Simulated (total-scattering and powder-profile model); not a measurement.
# MnGa₄ on a powder diffractometer, simulated

MnGa₄ in the cubic space group Im3̄m, a = 5.544 Å (computed by DFT). The scan is simulated, not measured: kinematic lines for Cu Kα₁ and Kα₂ radiation, an instrument's peak width, crystallites of 25 nm, a background and counting noise; each point is the mean of eight steps.

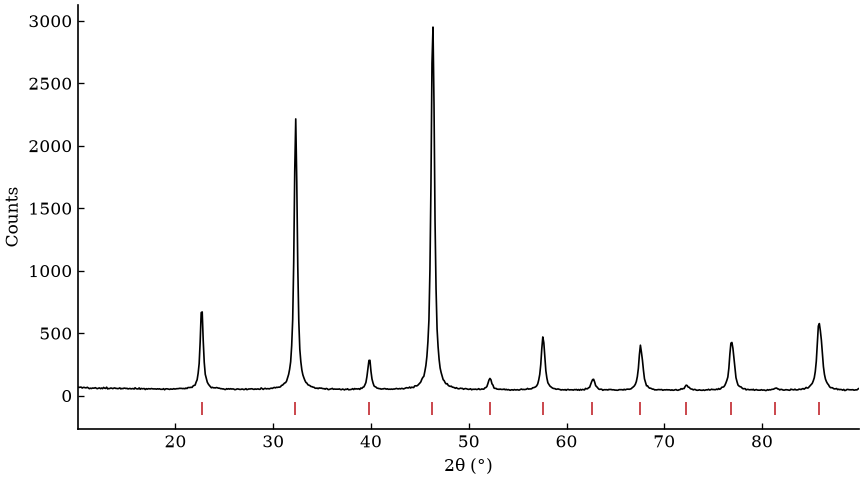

The ticks mark the lines that reach 0.4 % of the strongest; all ten that reach 3 % of the strongest form maxima of their own. The highest peak, at 46.31°, is (220) with d = 1.960 Å. Kα₂ sets a second peak of half the height beside each line, 0.26° higher for (422) at 85.8°, where a line is 0.46° wide, so that the two merge.
